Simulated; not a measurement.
# Absorption coefficient of KI

KI, cubic, space group Fm3̄m (No. 225), with a = 7.066 Å. The run used PBEsol and spin–orbit coupling, from independent transitions between the bands, on a mesh of 8 × 8 × 8 k-points with the bands interpolated in between, with Gaussian lines of 0.17 eV full width. The curve follows from the dielectric function.

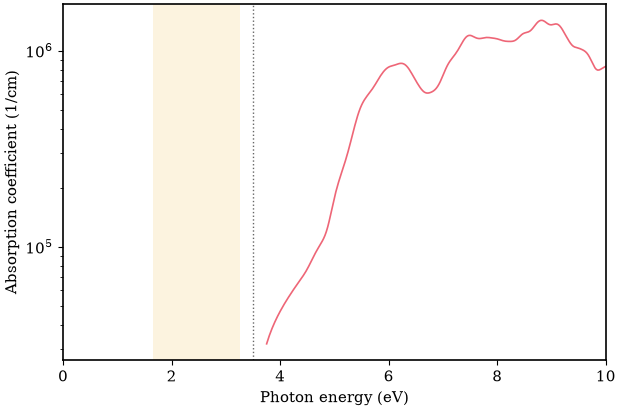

The dotted line marks the smallest vertical gap, 3.49 eV. The absorption curve is drawn from 3.7 eV on, since nearer the gap the width of the lines shapes it. At 4.5 eV the coefficient is 77000 per cm, so the intensity falls to 1/e within 130 nm. Visible light is shaded. All of it lies below the calculated gap, so a perfect crystal would be colourless at this level.

The attraction between electron and hole is left out; it would move strength to lower energies. Local fields are left out too. PBEsol as a rule gives too small a gap, so direct absorption probably starts at a higher energy in the real crystal.

The run (SCF, optical response and bands, PBEsol, spin-orbit, KI, 2 atoms, k-mesh 6×6×6, cutoff 420 eV, dense mesh 8×8×8) took 93 s on 4 threads of Arm Neoverse V1, shared host.
